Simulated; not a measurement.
**Single-point calculation, with input and output: C$_{2}$H$_{3}$F$_{3}$Ge**

C$_{2}$H$_{3}$F$_{3}$Ge, computed with RKS wB97M-V/def2-QZVPP.

The geometry comes from this level: PBE0-D4/def2-TZVP.

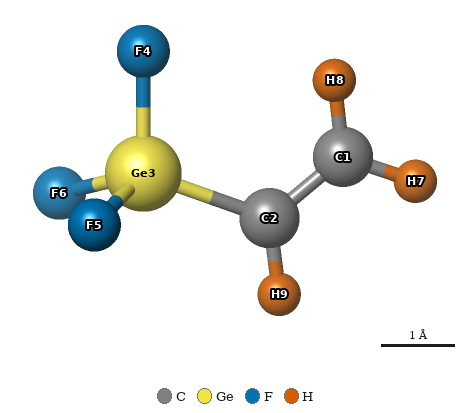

Figure 1. The structure as given in the input (ball-and-stick view, seen at a tilt; atoms are numbered from 1 in the order of the input). Sticks mark near contacts. Bond lengths as drawn: C–C 1.33 Å, C–Ge 1.90 Å, C–H 1.08 to 1.09 Å and F–Ge 1.71 Å.

## Input
```yaml
crystal:
  periodic: [false, false, false]
  atoms:
    - {symbol: C, position_ang: [0.265415, -1.514388, 0.415320]}
    - {symbol: C, position_ang: [0.368775, -0.223882, 0.705922]}
    - {symbol: Ge, position_ang: [-0.278102, 1.089295, -0.510918]}
    - {symbol: F, position_ang: [-0.950626, 0.354930, -1.906096]}
    - {symbol: F, position_ang: [0.919581, 2.174620, -1.076475]}
    - {symbol: F, position_ang: [-1.502559, 2.099593, 0.131175]}
    - {symbol: H, position_ang: [0.629283, -2.274925, 1.099329]}
    - {symbol: H, position_ang: [-0.182388, -1.864705, -0.508788]}
    - {symbol: H, position_ang: [0.819022, 0.113161, 1.633632]}
basis:
  gaussian: {orbitals: "def2-QZVPP.json"}
hamiltonian: {xc: {name: wB97M-V}}
output: {orbitals: {seedname: orbitals}}
```

Command:
```bash
dft run in.yaml --threads 4 --pin off --events-out ev --progress --plain --max-ram 10444MiB
```

## The program's output
```
Functional definition: wB97M-V
  name "wB97M-V"
  cite "Mardirossian & Head-Gordon, J. Chem. Phys. 144, 214110 (2016) doi:10.1063/1.4952647"
  cite "Becke, J. Chem. Phys. 107, 8554 (1997) doi:10.1063/1.475007"
  cite "Vydrov & Van Voorhis, J. Chem. Phys. 133, 244103 (2010) doi:10.1063/1.3521275"
  # Of w^i u^j: cxij and so on, Table III.
  parameter omega = 0.3/bohr
  parameter cx = 0.15
  parameter cx01 = 1.007
  parameter cx10 = 0.259
  parameter css00 = 0.443
  parameter css04 = -1.437
  parameter css10 = -4.535
  parameter css20 = -3.390
  parameter css43 = 4.278
  parameter cos00 = 1.000
  parameter cos10 = 1.358
  parameter cos20 = 2.924
  parameter cos21 = -8.812
  parameter cos60 = -1.390
  parameter cos61 = 9.142
  parameter b = 6.0
  parameter c = 0.01
  gx(w, u) = 1 - cx + cx01*u + cx10*w
  gss(w, u) = css00 + css04*u^4 + css10*w + css20*w^2 + css43*w^4*u^3
  gos(w, u) = cos00 + cos10*w + (cos20 + cos21*u)*w^2 + (cos60 + cos61*u)*w^6
  exchange = spin_sum(e_x_unif_sr(omega)*gx(b97_w, b97_u_x)) + cx*exact_x_sr(omega) + exact_x_lr(omega)
  correlation = spin_sum(e_c_pw_mod_same_spin*gss(b97_w, b97_u_same))
      + integral(e_c_pw_mod_opposite_spin*gos(b97_w_opposite, b97_u_opposite)) + vv10(b, c)
1629 factors; their error is unknown
319 factors; integrals over basis functions are off by at most 8.8e-6 eV
mean field evaluation 1: about -66788.4079 eV, gradient 6.4e1 eV
mean field evaluation 2: about -66788.6652 eV, gradient 7.2e1 eV
mean field evaluation 4: about -66794.8170 eV, gradient 1.6e0 eV
mean field evaluation 8: about -66794.8230 eV, gradient 1.4e-1 eV
mean field evaluation 16: about -66794.9055 eV, gradient 4.7e-4 eV
mean field -66794.90550519 eV, -2454.6675021026 hartree, gradient 7.6e-5 eV, S^2 0.000000; 0 other end points of the search recorded, 0 dependent functions left out
reference -66794.90556039 eV, -2454.6675041313 hartree; 37, 37 occupied and 427, 427 virtual orbitals, 1629 factors
Total energy: -66794.90556039 eV, -2454.6675041313 hartree
```

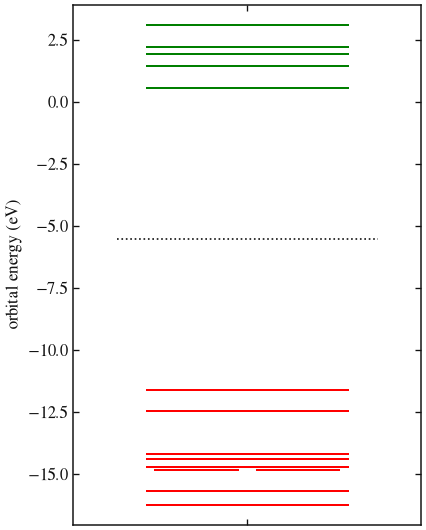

Figure 2. Orbital energies near the frontier; the dotted line parts filled from empty levels, and levels within 0.02 eV of each other stand side by side. Highest filled −11.62 eV, lowest empty 0.54 eV, 12.16 eV apart.

## Key numbers

```csv
quantity,value
outcome,converged
total energy,−66794.9056 eV
SCF solution under orbital rotations,stable
HOMO,−11.62 eV
LUMO,0.54 eV
hardware,"4 threads of Arm Neoverse V1, 23 GiB of memory available, shared host"
wall time,21 s (CPU time 81 s)
peak memory,2.1 GiB
```
